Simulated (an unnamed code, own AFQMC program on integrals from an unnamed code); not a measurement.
# SiNF (singlet): AFQMC on the coupled-cluster ladder at distance F1–Si2 = 4.267 Å, cc-pVDZ, part 2 of 2

unnamed code, Gaussian basis, and an in-house AFQMC program on its integrals; all values are calculated; cc-pVDZ, frozen cores. Earlier steps stand in the parts before.

### Step 9. Phaseless AFQMC, CISD trial on RHF

It reads the integrals that the CCSD(T) run on this determinant wrote.

Run with:

```console
> afqmc ham --method phaseless --trial cisd --walkers 60 --populations 1 --least-time 40 --time-step 0.005 --steps-per-block 50 --equilibration-blocks 40 --max-blocks 300 --target-error 0.00096 --factor-cut 1e-05 --seed 1611 --release-times 0.24,0.51,0.99,1.62,2.4 --release-step 0.03 --release-every 4 --taylor-order 6
```

The log of the run:

```text
orbitals 39  electrons 8 8  factors 256 of 449
reference energy -442.37290189 Eh
CCSD correlation -0.60588967 Eh in 27 cycles, weight of the determinant in the CISD state 0.4138
energy of the start -442.978792 Eh
 block  time / (1/Eh)  mean weight  energy / Eh
     1     0.250  0.9975  -442.959752
     2     0.500  0.9998  -442.966186
     3     0.750  1.0022  -442.970068
     4     1.000  0.9973  -442.984958
     5     1.250  1.0005  -442.969532
     6     1.500  0.9970  -442.977793
     7     1.750  0.9947  -442.982549
     8     2.000  1.0003  -443.010410
     9     2.250  1.0058  -442.998929
    10     2.500  1.0022  -443.041052
    17     4.250  1.0000  -443.002262
    25     6.250  0.9981  -443.012058
    33     8.250  0.9984  -442.987527
    41    10.250  0.9828  -442.986994
    49    12.250  1.0009  -443.054068
    57    14.250  0.9953  -443.068723
    65    16.250  1.0002  -442.980020
    73    18.250  0.9979  -442.991528
    81    20.250  1.0003  -443.019552
    89    22.250  1.0011  -442.993026
    97    24.250  1.0050  -443.018008
   105    26.250  0.9982  -442.979141
   113    28.250  1.0023  -442.982309
   121    30.250  0.9986  -443.047865
   129    32.250  0.9993  -443.025253
   137    34.250  1.0021  -443.001158
   145    36.250  1.0002  -443.059479
   153    38.250  1.0050  -443.036615
   161    40.250  1.0006  -443.039712
   169    42.250  1.0040  -442.991345
   177    44.250  1.0026  -442.976299
   185    46.250  0.9997  -442.960957
   193    48.250  1.0014  -443.018828
   201    50.250  1.0015  -443.045316
   209    52.250  1.0020  -442.965644
   217    54.250  1.0000  -442.989321
   225    56.250  1.0017  -443.020717
   233    58.250  0.9996  -443.046203
   241    60.250  0.9991  -443.011046
   249    62.250  1.0043  -443.027504
   257    64.250  1.0016  -443.041957
   265    66.250  1.0010  -442.980409
   273    68.250  1.0008  -443.008089
   281    70.250  0.9930  -442.950919
   289    72.250  1.0045  -442.999678
   297    74.250  1.0062  -443.048564
   305    76.250  0.9985  -443.031087
   313    78.250  0.9942  -443.000254
   321    80.250  0.9949  -443.025197
   329    82.250  1.0015  -443.008004
   337    84.250  0.9983  -443.057782
blocks merged  error / Eh  count
     1  0.002045  300
     2  0.002521  150
     4  0.002868  75
     8  0.003157  37
    16  0.003417  18
    32  0.003398  9
released: time / (1/Eh)  energy / Eh  error  mean overlap
  0.24  -443.022306  0.003727  0.9863
  0.51  -443.026069  0.004400  0.9637
  0.99  -443.018943  0.005193  0.9464
  1.62  -443.034012  0.009208  0.9620
  2.40  -443.051074  0.016743  0.9844
energy -443.017629 +/- 0.003417 Eh
```

Energy -12055.1238 ± 0.0930 eV. The run doesn't count as converged. Caveats: constraint bias not in the error; error above the target; large difference.

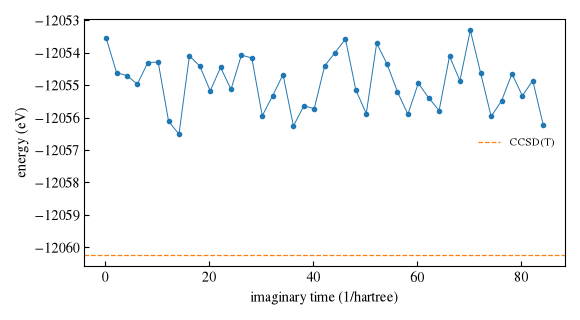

Block energies along the walk.

### Step 10. UHF

File in.yaml:

```yaml
crystal:
  periodic: [false, false, false]
  atoms:
    - {symbol: F, position_ang: [0.000000, 0.000000, -3.363800]}
    - {symbol: Si, position_ang: [0.000000, 0.000000, 0.903200]}
    - {symbol: N, position_ang: [0.000000, 0.000000, 2.460600]}
basis:
  gaussian: {orbitals: cc-pVDZ}
magnetization: {spin_polarized: true, initial_magnetization: 0}
hamiltonian: {xc: hf}
output: {orbitals: {seedname: orbitals}}
```

Run with:

```console
> dft run in.yaml --threads 1 --pin off --events-out ev --progress --plain --max-ram 1382MiB
```

The log of the run (excerpt; [...] marks lines left out):

```text
Functional definition: HF
  name "HF"
  cite "Fock, Z. Phys. 61, 126 (1930) doi:10.1007/BF01340294"
  parent pbe
[...]
449 factors; integrals over basis functions are off by at most 7.5e-4 eV
[...]
mean field -12045.02155646 eV, -442.6463777912 hartree, gradient 6.1e-7 eV, S^2 1.301460; 18 other end points of the search recorded, 0 dependent functions left out
reference -12045.02155646 eV, -442.6463777912 hartree; 15, 15 occupied and 31, 31 virtual orbitals, 449 factors
Total energy: -12045.02155646 eV, -442.6463777912 hartree
```

Run time: 7.5 s. Hardware: 1 thread of Arm Neoverse V1, shared host.

From the report: ⟨S²⟩ of the determinant 1.301 (pure singlet: 0.00). The determinant of HF (⟨S²⟩ 1.30) is far from a pure spin state, so its energy mixes those of several spin states; that is harmless only where they are near-degenerate.

### Step 11. CCSD(T) on UHF

in.yaml: that of step 10 with these lines changed.

```diff
@@ -9,3 +9,2 @@
 magnetization: {spin_polarized: true, initial_magnetization: 0}
-hamiltonian: {xc: hf}
-output: {orbitals: {seedname: orbitals}}
+correlation: {method: ccsd_t, electrons: outside_noble_gas, hamiltonian_folder: ham}
```

The command is unchanged.

The log of the run (excerpt; [...] marks lines left out):

```text
Functional definition: HF
  name "HF"
  cite "Fock, Z. Phys. 61, 126 (1930) doi:10.1007/BF01340294"
  parent pbe
[...]
449 factors; integrals over basis functions are off by at most 7.5e-4 eV
[...]
mean field -12045.02155646 eV, -442.6463777912 hartree, gradient 2.6e-11 eV, S^2 1.301460; 49 other end points of the search recorded, 0 dependent functions left out
determinant -12045.02155646 eV, -442.6463777912 hartree, with singles and doubles -12055.32091048 eV, -443.0248720703 hartree
determinant -12045.02106837 eV, -442.6463598542 hartree, with singles and doubles -12055.32195705 eV, -443.0249105309 hartree
determinant -12045.01569071 eV, -442.6461622286 hartree, with singles and doubles -12055.30674088 eV, -443.0243513468 hartree
determinant -12045.00251651 eV, -442.6456780858 hartree, with singles and doubles -12055.21137290 eV, -443.0208466384 hartree
[...]
determinant -12043.90027280 eV, -442.6051713765 hartree, with singles and doubles -12055.26684534 eV, -443.0228852127 hartree
determinant -12043.87589801 eV, -442.6042756197 hartree, with singles and doubles -12055.25253431 eV, -443.0223592921 hartree
determinant -12043.83825549 eV, -442.6028922826 hartree, with singles and doubles -12055.40315273 eV, -443.0278944169 hartree
determinant -12043.81599175 eV, -442.6020741050 hartree, with singles and doubles -12055.38807696 eV, -443.0273403926 hartree
7 core orbitals not correlated: weight in the atoms' cores, before any rotation towards them, 1.000 or more for the frozen orbitals, at most 0.000 for the correlated occupied ones
reference -12044.97741623 eV, -442.6447556676 hartree; 8, 8 occupied and 31, 31 virtual orbitals, 449 factors
second order -9.26680744 eV of doubles, -0.00000000 eV of singles
cycle   1  -10.60308334 eV  change   -8.0e-6 eV  update   4.0e-6
perturbative correction -0.35632216 eV, -0.0130945979 hartree
Total energy: -12055.93682173 eV, -443.0475063912 hartree
```

It took 64 s on 1 thread of Arm Neoverse V1, shared host.

From the report: ⟨S²⟩ of the determinant 1.429 (pure singlet: 0.00); correlation -10.9594 eV; T1 0.060; largest double amplitude 0.10. The determinant of CCSD(T) (⟨S²⟩ 1.43) is far from a pure spin state, so its energy mixes those of several spin states; high orders of coupled cluster remove much of that, low ones don't.

This run also writes the integrals to the folder ham.

### Step 12. Phaseless AFQMC, CISD trial on UHF

It reads the integrals that the CCSD(T) run on this determinant wrote.

Run with:

```console
> afqmc ham --method phaseless --trial cisd --walkers 60 --populations 1 --least-time 40 --time-step 0.005 --steps-per-block 50 --equilibration-blocks 40 --max-blocks 300 --target-error 0.00096 --factor-cut 1e-05 --start spin_pure --seed 1611 --release-times 0.24,0.51,0.99,1.62,2.4 --release-step 0.03 --release-every 4 --taylor-order 6
```

The log of the run:

```text
orbitals 39  electrons 8 8  factors 256 of 449
reference energy -442.64475567 Eh
CCSD correlation -0.38965537 Eh in 16 cycles, weight of the determinant in the CISD state 0.7491
energy of the start -442.991174 Eh
 block  time / (1/Eh)  mean weight  energy / Eh
     1     0.250  0.9992  -443.009071
     2     0.500  1.0002  -443.023164
     3     0.750  1.0012  -443.026662
     4     1.000  0.9975  -443.030440
     5     1.250  0.9999  -443.029999
     6     1.500  0.9977  -443.046840
     7     1.750  0.9945  -443.039117
     8     2.000  1.0001  -443.063136
     9     2.250  1.0034  -443.047811
    10     2.500  1.0019  -443.055172
    17     4.250  1.0000  -443.034998
    25     6.250  0.9975  -443.057617
    33     8.250  0.9979  -443.037247
    41    10.250  0.9999  -443.048743
    49    12.250  1.0026  -443.038716
    57    14.250  0.9982  -443.037322
    65    16.250  0.9996  -443.031797
    73    18.250  0.9976  -443.040085
    81    20.250  0.9988  -443.063548
    89    22.250  1.0029  -443.052023
    97    24.250  1.0054  -443.043597
   105    26.250  1.0009  -443.042781
   113    28.250  1.0008  -443.029841
   121    30.250  1.0001  -443.057552
   129    32.250  0.9980  -443.055922
   137    34.250  0.9988  -443.058475
   145    36.250  0.9996  -443.034667
   153    38.250  1.0021  -443.090477
   161    40.250  0.9975  -443.071239
   169    42.250  1.0055  -443.055621
   177    44.250  1.0014  -443.040007
   185    46.250  0.9984  -443.060039
   193    48.250  1.0030  -443.052696
   201    50.250  1.0013  -443.047568
   209    52.250  0.9994  -443.033964
   217    54.250  0.9999  -443.026718
   225    56.250  1.0025  -443.043047
   233    58.250  1.0001  -443.097151
   241    60.250  0.9990  -443.032353
   249    62.250  1.0043  -443.044236
   257    64.250  0.9999  -443.074051
   265    66.250  1.0016  -443.041198
   273    68.250  0.9975  -443.049398
   281    70.250  1.0019  -443.045373
   289    72.250  1.0016  -443.052827
   297    74.250  1.0017  -443.071743
   305    76.250  1.0019  -443.048799
   313    78.250  0.9933  -443.033501
   321    80.250  0.9992  -443.042367
   329    82.250  1.0009  -443.042306
   337    84.250  0.9996  -443.051469
blocks merged  error / Eh  count
     1  0.000803  300
     2  0.000953  150
     4  0.001100  75
     8  0.001289  37
    16  0.001384  18
    32  0.001272  9
released: time / (1/Eh)  energy / Eh  error  mean overlap
  0.24  -443.051329  0.001306  0.9941
  0.51  -443.052306  0.001604  0.9876
  0.99  -443.049704  0.001868  0.9817
  1.62  -443.051069  0.002512  0.9803
  2.40  -443.051450  0.004030  0.9669
energy -443.051053 +/- 0.001384 Eh
```

Energy -12056.0333 ± 0.0377 eV. Caveats: constraint bias not in the error.

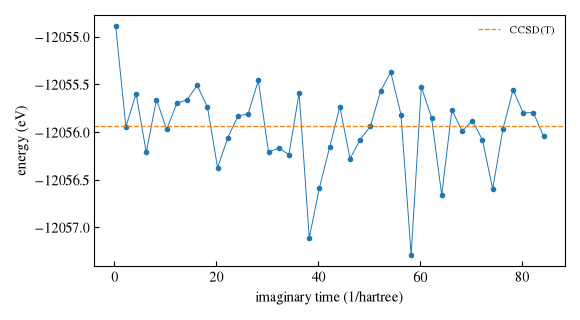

Block energies along the walk.

### Step 13. All levels side by side

On the UHF determinant, counted from CCSD(T) (a yardstick, not exact):

| level | energy (eV) | from CCSD(T) (meV) | statistical error (meV) |
| --- | --- | --- | --- |
| HF | -12044.9774 | +10959.4 |  |
| MP2 | -12054.2442 | +1692.6 |  |
| CCSD | -12055.5805 | +356.3 |  |
| CCSD(T) | -12055.9368 | 0.0 |  |
| Phaseless AFQMC, CISD trial, step 0.005, 60 walkers | -12056.0333 | -96.5 | 37.7 |

The functionals' totals stand on their own zeros and serve differences with other points: PBE -12069.372 eV; r2SCAN -12074.962 eV; PBE0 -12069.949 eV; B3LYP -12078.086 eV; wB97M-V -12076.051 eV; B2PLYP -12071.100 eV.

### Step 14. Outcome

What follows sums up all 2 parts.

| quantity | value |
| --- | --- |
| Phaseless AFQMC, CISD trial on UHF from CCSD(T) | -96.5 ± 37.7 meV |

What this shows: On UHF the phaseless walk with the CISD trial lies -96.5 meV from CCSD(T), within three error bars. Error bars are statistical and leave out the constraint, the time step and what remains of the start.
